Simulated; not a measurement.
# A series of single points on CuI

System: CuI (2 atoms in the cell).
Method: DFT r2SCAN, scalar-relativistic, plane waves, PAW, no spin polarisation.

The 7 runs differ only in the geometry, by a strain of the cell at fixed fractional positions. Against run 4, the strain is εxz = η. The structure derives from an entry of the Crystallography Open Database.

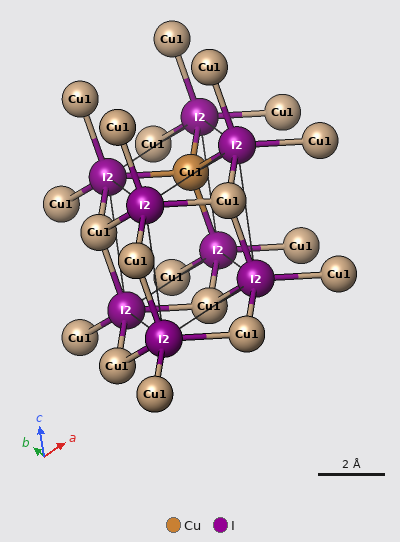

Figure 1. The structure of run 4 (ball-and-stick view of the reduced cell, seen slightly off an axis; neighbours outside the cell are drawn fainter; atoms are numbered from 1 in the order of the input). An atom can appear more than once, as a periodic image.

**Input of run 4**
```yaml
crystal:
  lattice:
    - [0.00757875, 3.0315, 3.0315]
    - [3.03907875, 0.0, 3.03907875]
    - [3.0315, 3.0315, 0.00757875]
  atoms:
    - { symbol: Cu, position: [0.75, 0.75, 0.75] }
    - { symbol: I, position: [0.0, 0.0, 0.0] }
basis:
  ecutwfc: 500
kpoints:
  mp_grid: { grid: [8, 8, 8] }
hamiltonian:
  xc: r2scan
scf:
  occupations: { method: gaussian, width: 0.05 }
output:
  forces: true
  stress: true
  eigenvalues: true
```

Command:
```bash
dft run input.yaml --threads 1 --pin off --max-ram 2560MiB --backend cpu --events-out ev --progress --plain --runs-dir out
```

Run 3 differs from it as follows:
```diff
-    - [0.00757875, 3.0315, 3.0315]
-    - [3.03907875, 0.0, 3.03907875]
-    - [3.0315, 3.0315, 0.00757875]
+    - [0.003789375, 3.0315, 3.0315]
+    - [3.035289375, 0.0, 3.035289375]
+    - [3.0315, 3.0315, 0.003789375]
```

**Results, with one run withheld**

```tsv
run	strain parameter η (%)	free energy per atom, from the lowest run given (meV)	pressure (GPa)	gap on the mesh (eV)
1	−1.2500	1.11	−0.80	1.58
2	−0.7500	0.22	−0.82	1.60
3	−0.1250	?	?	?
4	0.0000	0.00	−0.83	1.60
5	0.1250	0.09	−0.82	1.60
6	0.5000	0.59	−0.81	1.59
7	0.6250	0.83	−0.81	1.59
```

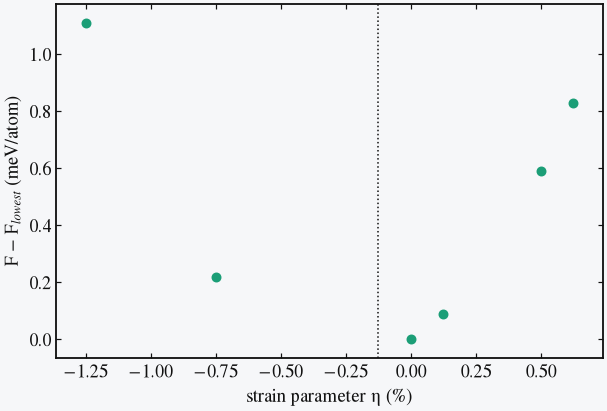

Figure 2. Free energy per atom of the runs given; the dotted line marks run 3.

Estimate the energy of run 3 from the others.

A cubic polynomial in the coordinate, fitted to the 6 runs given, misses them by under 0.01 meV per atom. With x = η + 0.1250, it reads F = −0.056869 + 0.29696 x + 1.1827 x² − 0.0028733 x³ (meV per atom). At run 3 it gives −0.06 meV per atom, and the run itself gives −0.06. The fit has its minimum at η = −0.2505 %.

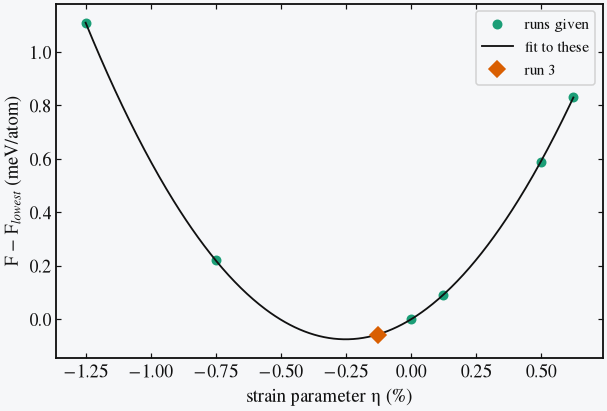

Figure 3. The fit and the withheld run.

**Output, shortened to warnings, some set-up lines, iterations and results (run 3)**
```
Basis set: ecut = 500 eV, 1411 PW (Γ), exchange–correlation on 128×128×128 points (64 copies of the dense FFT grid, shifted against one another)
Symmetry: 4 space group operations
k-points: 95 of 512 (time reversal used)
Initial density: superposition of atomic densities (neutral atoms: chi_scale 0, normalization atom), corrected by the library's trained network
[...]
SCF iter   1: F=—  HF=-14159.671022 eV  |F-HF|=—  |Δ(HF+E_count)|=         —  Δρ=2.36e-2  dr2=1.83e-1  dr2_τ=1.04e-3  ethr=1.77e-3  ⟨swp⟩=6.1  Hψ=10276  notcnv=0
SCF iter   2: F=—  HF=-14159.714569 eV  |F-HF|=—  |Δ(HF+E_count)|=   4.35e-2  Δρ=2.75e-2  dr2=2.80e-1  dr2_τ=1.60e-3  ethr=5.08e-4  ⟨swp⟩=3.0  Hψ=5300  notcnv=0
SCF iter   3: F=—  HF=-14159.644137 eV  |F-HF|=—  |Δ(HF+E_count)|=   7.04e-2  Δρ=2.48e-3  dr2=3.46e-3  dr2_τ=5.45e-5  ethr=5.08e-4  ⟨swp⟩=2.0  Hψ=3655  notcnv=0
SCF iter   4: F=—  HF=-14159.643222 eV  |F-HF|=—  |Δ(HF+E_count)|=   9.15e-4  Δρ=2.16e-3  dr2=1.72e-3  dr2_τ=4.02e-6  ethr=9.61e-6  ⟨swp⟩=2.0  Hψ=3269  notcnv=0
SCF iter   5: F=—  HF=-14159.642895 eV  |F-HF|=—  |Δ(HF+E_count)|=   3.26e-4  Δρ=7.07e-4  dr2=1.92e-4  dr2_τ=3.58e-7  ethr=4.77e-6  ⟨swp⟩=2.0  Hψ=2498  notcnv=0
SCF iter   6: F=—  HF=-14159.642859 eV  |F-HF|=—  |Δ(HF+E_count)|=   3.64e-5  Δρ=3.11e-5  dr2=5.88e-7  dr2_τ=3.24e-8  ethr=5.34e-7  ⟨swp⟩=2.0  Hψ=2588  notcnv=0
SCF iter   7: F=—  HF=-14159.642861 eV  |F-HF|=—  |Δ(HF+E_count)|=   2.04e-6  Δρ=5.08e-6  dr2=1.47e-8  dr2_τ=3.31e-10  ethr=2.78e-10  ⟨swp⟩=7.7  Hψ=10436  notcnv=0
SCF iter   8: F=-14159.642861 eV  HF=-14159.642861 eV  |F-HF|=6.37e-11  |Δ(HF+E_count)|=   2.17e-9  Δρ=6.49e-7  dr2=1.54e-10  dr2_τ=3.10e-12  ethr=4.10e-11  ⟨swp⟩=2.0  …
SCF 1 converged in 8 iterations: F = -14159.642861 eV  dr2 = 1.54e-10
SCF converged after 8 iterations
Free energy (F): -14159.642861 eV
Harris-Foulkes:  -14159.642861 eV  (|F-HF|=6.37e-11)
Internal energy: -14159.642861 eV  (E = F + TS)
E sigma→0 (E₀):  -14159.642861 eV
Fermi energy:    8.775103 eV
--- Per-component energies (eV) ---
  E_band       = -906.614305
  E_kinetic    = 488.857356
  E_local      = -7636.513844  (includes V_loc(G=0)·N_el)
  E_nonlocal   = 321.461840
  E_hartree    = 3554.726814
  E_xc         = -201.818232
  E_vxc        = -259.763878  (∫ρ·V_xc dr)
  E_paw        = -6532.000109  (= ΣΔE_a)
  E_vpaw       = -946.652641  (= ΣTr[D̂ρ^β])
  E_aug_tail   = 0.000128  (compensation charges beyond the density's cutoff)
  E_vtau       = 16.543533  (kinetic-family band-sum trace: ∫τ·v_τ [+ j·A + Jᵃ·Aᵃ] dr)
  E_ewald      = -4154.128758
  E_core_change = -0.228055  (= ΣΔE_core)
  E_smearing   = -0.000000  (= −TS)
  E_closure    = 0.000000  (closes the sum)
  Σ components = -14159.642861   (vs F -14159.642861, Δ=0.00e0)
--- Forces (eV/Å), atoms counted from 1 ---
  atom   1  Cu    -0.00000000     0.00770782    -0.00000000
  atom   2  I      0.00000000    -0.00770235     0.00000000
  max |Σ_I F_I| component: 5.47e-6 eV/Å
--- Stress (GPa, compression-positive) ---
       -0.828286       0.000000      -0.085867
       -0.000000      -0.828449      -0.000000
       -0.085867      -0.000000      -0.828286
  P = ⅓ Tr σ = -0.8283 GPa (-8.283 kbar)
```

Time and hardware: 7 timed runs behind this (r2SCAN single point; inputs of 2 atoms) took 13 to 23 s of wall time each (median 18 s), on one thread of virtual AMD Turin (Zen 5). The hosts were shared, and the program was a development build.
